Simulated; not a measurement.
# Single-point calculation of NbC63 (part 1 of 2)

NbC63 (defect cell, 64 atoms in the cell), computed with DFT PBE, scalar-relativistic, plane waves, PAW, spin-polarised.

The structure derives from an entry of the Crystallography Open Database.

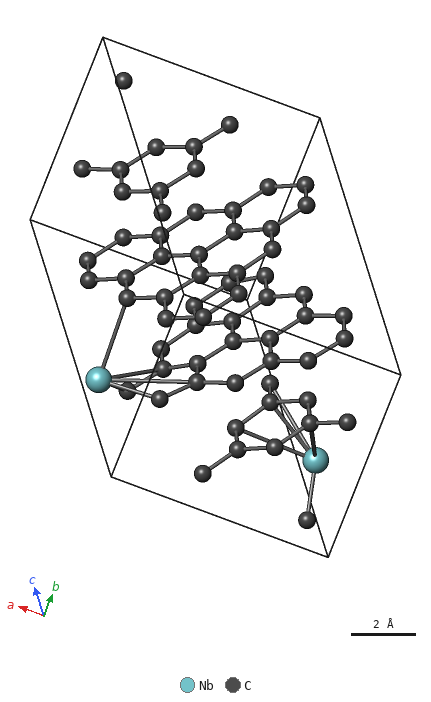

**Figure 1.** The input geometry (ball-and-stick view of the cell of the calculation, seen at an oblique angle). An atom can appear more than once, as a periodic image.

## Input file
```yaml
crystal:
  lattice:
    - [-4.912115, -2.836011, 6.694023]
    - [4.912115, -2.836011, 6.694023]
    - [0.0, 5.672022, 6.694023]
  atoms:
    - { symbol: Nb, position: [1.0120085855, 0.1571699139, 0.2622326599] }
    - { symbol: C, position: [0.4154670229, 0.1779224109, 0.1634479461] }
    - { symbol: C, position: [0.6777422705, 0.4137735612, 0.1755917856] }
    - { symbol: C, position: [0.9127985225, 0.6766984514, 0.1624720431] }
    - { symbol: C, position: [0.6554271506, 0.1543518202, 0.4178916531] }
    - { symbol: C, position: [0.9146075835, 0.4304477764, 0.4161120698] }
    - { symbol: C, position: [0.9137842184, 0.1779447111, 0.6651662632] }
    - { symbol: C, position: [0.1663811768, 0.430379481, 0.1642685979] }
    - { symbol: C, position: [0.4191296894, 0.6552456267, 0.1672529122] }
    - { symbol: C, position: [0.6618198454, 0.925100741, 0.161490204] }
    - { symbol: C, position: [0.1706056873, 0.1824683761, 0.420278969] }
    - { symbol: C, position: [0.4179784612, 0.4098150342, 0.4190244011] }
    - { symbol: C, position: [0.6611920483, 0.6748957272, 0.4111472139] }
    - { symbol: C, position: [0.9095026985, 0.9005124804, 0.4164598789] }
    - { symbol: C, position: [0.4137744744, 0.1544956011, 0.6640615789] }
    - { symbol: C, position: [0.6617188696, 0.4257534299, 0.6618598139] }
    - { symbol: C, position: [0.9169873949, 0.6552920812, 0.6694133857] }
    - { symbol: C, position: [0.6622307264, 0.1759686834, 0.9119115976] }
    - { symbol: C, position: [0.9253109101, 0.4137998173, 0.9280141701] }
    - { symbol: C, position: [0.1662195775, 0.9004589845, 0.1597557174] }
    - { symbol: C, position: [0.1686280545, 0.6597203077, 0.4189231535] }
    - { symbol: C, position: [0.4127380053, 0.9252393889, 0.4120919868] }
    - { symbol: C, position: [0.1687629804, 0.4098255739, 0.6682864137] }
    - { symbol: C, position: [0.4105165813, 0.6739769731, 0.6601890449] }
    - { symbol: C, position: [0.6625685386, 0.9016587082, 0.6650298044] }
    - { symbol: C, position: [0.1676158445, 0.1543790819, 0.9057639309] }
    - { symbol: C, position: [0.4121517031, 0.4257351881, 0.9113971481] }
    - { symbol: C, position: [0.6690513631, 0.6566615848, 0.9193362072] }
    - { symbol: C, position: [0.9118152586, 0.9250917506, 0.9114830516] }
    - { symbol: C, position: [0.1624312324, 0.9252383724, 0.6624314817] }
    - { symbol: C, position: [0.1614585305, 0.674871781, 0.9108639595] }
    - { symbol: C, position: [0.4147756739, 0.9016676923, 0.9128478503] }
    - { symbol: C, position: [0.579334569, 0.0924998204, 0.0786507793] }
    - { symbol: C, position: [0.8531163468, 0.3456011515, 0.1033795943] }
    - { symbol: C, position: [0.8182100336, 0.0662795338, 0.3439908129] }
    - { symbol: C, position: [0.0937438629, 0.0661900739, 0.0684875012] }
    - { symbol: C, position: [0.3317185289, 0.3448147795, 0.0798349968] }
    - { symbol: C, position: [0.5875931749, 0.5737763316, 0.0867259351] }
    - { symbol: C, position: [0.8283498802, 0.8417511958, 0.0780284699] }
    - { symbol: C, position: [0.3333519915, 0.0950130167, 0.3315474533] }
    - { symbol: C, position: [0.5849507288, 0.3273278399, 0.337986101] }
    - { symbol: C, position: [0.8294803224, 0.5942071496, 0.329627407] }
    - { symbol: C, position: [0.5757536763, 0.0679191172, 0.5816911047] }
    - { symbol: C, position: [0.8301792491, 0.3448546694, 0.58144353] }
    - { symbol: C, position: [0.828961358, 0.0924948068, 0.829017063] }
    - { symbol: C, position: [0.0799224224, 0.5941626976, 0.0791367138] }
    - { symbol: C, position: [0.3352455354, 0.8172487547, 0.0799110537] }
    - { symbol: C, position: [0.0857252073, 0.3508093437, 0.3354217668] }
    - { symbol: C, position: [0.3352274135, 0.5768373038, 0.3363747114] }
    - { symbol: C, position: [0.5780287329, 0.8412663168, 0.3273090153] }
    - { symbol: C, position: [0.0818847317, 0.0950112252, 0.5830521337] }
    - { symbol: C, position: [0.3331084987, 0.3241650532, 0.5833894492] }
    - { symbol: C, position: [0.5775711457, 0.591298206, 0.5773361975] }
    - { symbol: C, position: [0.8296577712, 0.817290904, 0.5854980446] }
    - { symbol: C, position: [0.3314366253, 0.0679580652, 0.82607831] }
    - { symbol: C, position: [0.5785969802, 0.3418820051, 0.8282841708] }
    - { symbol: C, position: [0.8364461804, 0.5738077069, 0.8378656148] }
    - { symbol: C, position: [0.0803268317, 0.8228580798, 0.3306038841] }
    - { symbol: C, position: [0.0861104932, 0.5768540764, 0.5855370206] }
    - { symbol: C, position: [0.3282883326, 0.8414360439, 0.5779625068] }
    - { symbol: C, position: [0.0877284577, 0.3273455154, 0.8352570689] }
    - { symbol: C, position: [0.3276486268, 0.5912873118, 0.8272444346] }
    - { symbol: C, position: [0.5824743125, 0.8199859311, 0.8327426121] }
    - { symbol: C, position: [0.077631986, 0.8412608894, 0.8277147858] }
magnetization:
  spin_polarized: true
basis:
  ecutwfc: 420
  fft_grid_basis: typed
kpoints:
  mp_grid: { grid: [3, 3, 3] }
hamiltonian:
  xc: pbe
  pseudopotentials: { kind: paw }
scf:
  occupations: { method: gaussian, width: 0.05 }
  n_extra_bands: 23
output:
  forces: true
  stress: false
  eigenvalues: true
  bader: false
  write_density: false
  volumetric_format: npy
  populations: true
  band_densities:
    - { e_range: [-0.25, 0.25] }
    - { e_range: [-1.2, 0.0] }
    - { e_range: [0.0, 1.2] }
  dos:
    e_range: [-30, 8]
    de: 0.02
    method: { smearing: { sigma: 0.03, scheme: gaussian } }
    projected: { site_lists: { C: [C], Nb: [Nb] } }
checkpoint:
  read: start.run
  write: ck
  compress: false
  write_wavefunctions: false
  write_every: 100000
```

Run on 4 threads of Intel Xeon (Granite Rapids), 64 GiB of memory available, shared host.

Command:
```bash
dft run input.yaml --threads 4 --pin off --max-ram 10240MiB --backend cpu --events-out ev --progress --plain --runs-dir out
```

## The program's output
```
Warning: checkpoint.read: spin seed differs: saved 9fb566380c0e…, current ec00cef56297…; the loaded state replaces the seed-built initial guess (but the starting_ns of a DFT+U solve that opens without the state's occupation matrices), so the run may converge into the producing seed's basin, or, where the symmetry group that follows from this deck's starting moments and starting_ns does not hold the saved magnetisation, lose that magnetisation at its first build. Where atoms have moved since the state was saved, this difference can also decide whether moments are moved with them. A self-consistent run of this deck without the state starts from its starting moments and, under a DFT+U term, its starting_ns
scf.n_extra_bands = 23 over 133 filled bands (N_el = 265.0): the run solves 156 bands
Engine: dft, x86_64-unknown-linux-gnu
Pseudopotentials: kind: paw
Pseudopotential: Nb, paw, valence charge 13, recommended cutoff 420 eV (normal), Nb.paw
Pseudopotential: C, paw, valence charge 4, recommended cutoff 420 eV (normal), C.paw
Functional definition: PBE
  parameter kappa = 0.804
  parameter beta = 0.06672455060314922
  exchange = pbe_x(kappa = kappa, mu = beta*pi^2/3)
  correlation = pbe_c(beta = beta)
Crystal: 64 atoms, lattice volume = 559.519 Å³
Basis set: ecut = 420 eV, 10931 PW (Γ), exchange–correlation on 120×120×120 points (8 copies of the dense FFT grid, shifted against one another)
Bands: 156, of which v1, the nominal top of the filled ones, is band 133 counted from 1 (132 counted from 0)
Symmetry: 1 space group operations
Space group: P1 (ITA 1), of the structure as read, at distance tolerance 8.2e-5 Å
k-points: 14 of 27 (time reversal used)
Non-local potential: Nb, projectors of the file, l = 0: 3, l = 1: 2, l = 2: 2, l = 3: 1
Non-local potential: C, projectors of the file, l = 0: 2, l = 1: 2, l = 2: 1
PAW form: soft (Blöchl's): semilocal exchange-correlation on the pseudo side does not see the compensation charge
PAW one-centre angular grid: Nb, 590 points (default); XC on 64 Gauss nodes
PAW one-centre angular grid: C, 110 points (default); XC on 64 Gauss nodes
Initial density: read from a saved state, or passed on in memory by an earlier SCF of this step, an earlier step, the calling program or the single point that the run made first
Stability of the state it starts from, as read at its close in the collinear treatment: not read negative (Ritz values of 1 − χ₀K, real part plus size of imaginary part, from 1.0 to 1.1, by its mixing steps under no symmetry); its run was given moments
Initial wavefunctions: pseudopotential atomic-orbital guess
Functional: x = pbe(κ = 0.804, μ = 0.2195149727645171), c = pbe(β = 0.06672455060314922)
iter 1 solved again at ethr=9.09e-8 eV; its pass at ethr=3.10e-3 eV (dr2=2.41e-4 eV) is discarded
SCF iter   1: F=—  HF=-20354.439198 eV  |F-HF|=—  |Δ(HF+E_count)|=         —  Δρ=1.06e-6 (↑1.06e-6 ↓8.82e-7)  dr2=4.16e-8  dr2_m=2.12e-10  M=0.000 μB ∫|m|=0.000 μB  β_m=0.30  ethr=9.09e-8  ⟨swp⟩=4.8  Hψ=36152  notcnv=0  defer=4
eigensolver tolerance schedule: the retry pair's looser diagonalisation over-reported the residual by 5794.56 of it (diagonalisation noise at 0.20 of the residual, at the tolerance the schedule requests for it); recorded, not acted on — ethr = c·dr2/N_el stays at c = 1.0e-1
preconditioner: auto → Kerker (q_TF=auto, 2.409 Å⁻¹)  [metal: Δε(μ)=0.046 eV  Ē_g=11.864 eV  σ=0.050 eV  W_gap=0.46  n_scr=142 (ndim 8)  ℏωp=25.2 eV  f_vac=0.011  D(μ)=7.24/eV (n_scr^D=32)]
spin=Collinear: Kerker preconditioning applied to the charge; magnetization (m = ρ↑ − ρ↓) channel mixes plain (no charge-response kernel on spin).
SCF iter   2: F=—  HF=-20354.439807 eV  |F-HF|=—  |Δ(HF+E_count)|=   6.09e-4  Δρ=5.50e-7 (↑5.50e-7 ↓4.66e-7)  dr2=1.32e-8  dr2_m=1.84e-10  M=0.000 μB ∫|m|=0.000 μB  β_m=0.41  ethr=1.57e-11  ⟨swp⟩=10.5  Hψ=19368  notcnv=0
SCF iter   3: F=-20354.439807 eV  HF=-20354.439807 eV  |F-HF|=2.13e-9  |Δ(HF+E_count)|=  3.49e-10  Δρ=3.18e-7 (↑3.10e-7 ↓3.18e-7)  dr2=6.23e-9  dr2_m=1.41e-10  M=0.000 μB ∫|m|=0.000 μB  ethr=4.97e-12  ⟨swp⟩=1.1  Hψ=8903  notcnv=0
SCF 1 converged in 3 iterations: F = -20354.439807 eV  dr2 = 6.23e-9
  greatest PAW one-centre occupation: 0.998 electrons in one spin orbital (limit 2), on the Nb atom at site 0 (counted from 0), in its partial waves of l = 0
SCF converged after 3 iterations
Stability not told: four more passes, on both sides of the state, did not bear out a value that the check read (what they give back stands 2.0e-2 off what the trial steps together say and has a step dependence of 1.6e-4, where 2.0e-2 is allowed for the two together; they point to 2.1e-1, and to 1.9e-1 with those two taken off, where more than the noise floor of 2.5e-4 is asked); the value that it reports is 1.9e-1: no lower mode is shown, and none is ruled out
Magnetization: 0.0002 μB (132.5001 up, 132.4999 down)
Absolute magnetization: 0.0002 μB (∫|ρ↑−ρ↓|, with the PAW one-centre terms)
Spin contamination: 0.0000 ħ² per cell (⟨S²⟩ above its minimum at these occupations)
Per-site moments (μB) at R_I (Å): [(2.7745463890311302e-5, 0.7952347592106069), (3.009103326754263e-6, 0.5828001161710076), (7.111343024537408e-7, 0.5826781122237054), (3.640742644709149e-7, 0.5838509810466198), (1.0320457184285e-6, 0.5710763324533807), (7.75771120655001e-7, 0.5843191957413989), (2.998365581688295e-6, 0.5828287835873156), (7.883839774264542e-7, 0.5843451611884798), (5.10438690785825e-7, 0.5799514930774197), (2.982116636340887e-6, 0.5840865851708248), (3.7608650203698044e-6, 0.5880699850742671), (2.1609815615391935e-7, 0.5820527824371863), (4.5044080506003665e-7, 0.5837496958059756), (4.481094434053834e-7, 0.5807044602427907), (4.1918802219077205e-7, 0.5770053284005031), (8.793035992864113e-8, 0.5831980681560588), (5.11347980944149e-7, 0.5799653460612625), (9.262977729640704e-7, 0.5838719961742457), (7.175154794240163e-7, 0.5826589635760512), (4.422845469517167e-7, 0.5805951126840024), (1.643155244146124e-6, 0.5833132740294971), (1.1315133270950958e-6, 0.5842328959364589), (2.1391263142521592e-7, 0.5820366444573705), (1.3891949510614696e-6, 0.5842525707848569), (7.560443540860638e-7, 0.5818835023011653), (1.0423931595278318e-6, 0.571053866387691), (8.594297978733497e-8, 0.5831847896459799), (3.3478686562394904e-7, 0.5839591620071649), (2.9918028994347065e-6, 0.5840502397900743), (1.1317726391492998e-6, 0.5842410826378108), (4.5575116374546155e-7, 0.5837522906534062), (7.512913890998098e-7, 0.5818710578311771), (-6.268611063636696e-7, 0.5828001161710076), (-6.123734711219308e-7, 0.5826589635760512), (-1.4334527872897427e-6, 0.5710763324533807), (-1.446711647482438e-6, 0.571053866387691), (1.3599416416540467e-6, 0.5831847896459799), (-2.742875573346029e-7, 0.5839438525292812), (-3.1921820216871212e-9, 0.5838509810466198), (-6.818050712531313e-7, 0.5849528600039312), (-5.6042281373545844e-8, 0.5820527824371863), (2.4113831435608336e-7, 0.5837496958059756), (1.477227633887754e-7, 0.5770113968419686), (1.370344230451874e-6, 0.5831980681560588), (-6.301672883908872e-7, 0.5828287835873156), (2.360097964568623e-7, 0.5837522906534062), (4.7645277589267713e-7, 0.5799514930774197), (1.0312639868671434e-6, 0.5886677520711701), (-1.672616874607052e-7, 0.5833340556093644), (-4.4414873579181554e-7, 0.5840865851708248), (-6.769422359890206e-7, 0.5849461318588222), (-6.824155146974917e-7, 0.5842992865665163), (1.517794372105898e-6, 0.5844620194406913), (4.802339985240385e-7, 0.5799653460612625), (1.4522541489185846e-7, 0.5770053284005031), (-1.834237004598621e-7, 0.5838719961742457), (-2.7625394234277217e-7, 0.5839484112104053), (-8.792872555720823e-7, 0.5894919996812477), (-1.6514947777934e-7, 0.5833132740294971), (-5.808074756406936e-7, 0.5842525707848569), (-5.2993570060764205e-8, 0.5820366444573705), (1.517648894312177e-6, 0.5844475248476096), (-3.2810141881349715e-7, 0.5818710578311771), (-4.420786078794129e-7, 0.5840502397900743)]
Free energy (F): -20354.439807 eV
Harris-Foulkes:  -20354.439807 eV  (|F-HF|=2.13e-9)
Internal energy: -20354.430756 eV  (E = F + TS)
E sigma→0 (E₀):  -20354.435281 eV
Entropy (-TS):   -0.009051 eV (-0.141 meV/atom)
Fermi energy:    8.122137 eV
--- Per-component energies (eV) ---
  E_band       = -591.516909
  E_kinetic    = 6163.251212
  E_local      = -10688.964515  (includes V_loc(G=0)·N_el)
  E_nonlocal   = 1848.521545
  E_hartree    = 3299.281954
  E_xc         = -3211.374620
  E_vxc        = -3972.912638  (∫ρ·V_xc dr)
  E_paw        = -9335.100214  (= ΣΔE_a)
  E_vpaw       = -539.973800  (= ΣTr[D̂ρ^β])
  E_aug_tail   = 0.000487  (compensation charges beyond the density's cutoff)
  E_ewald      = -8430.046606
  E_smearing   = -0.009051  (= −TS)
  E_closure    = -0.000000  (closes the sum)
  Σ components = -20354.439807   (vs F -20354.439807, Δ=0.00e0)
```

The run behind this (64 atoms in its input, 3 SCF iterations) took 4.4 min of wall time on 4 threads of Intel Xeon 6975P-C (Granite Rapids). The machine was shared, so the time is rough. The program was a development build.
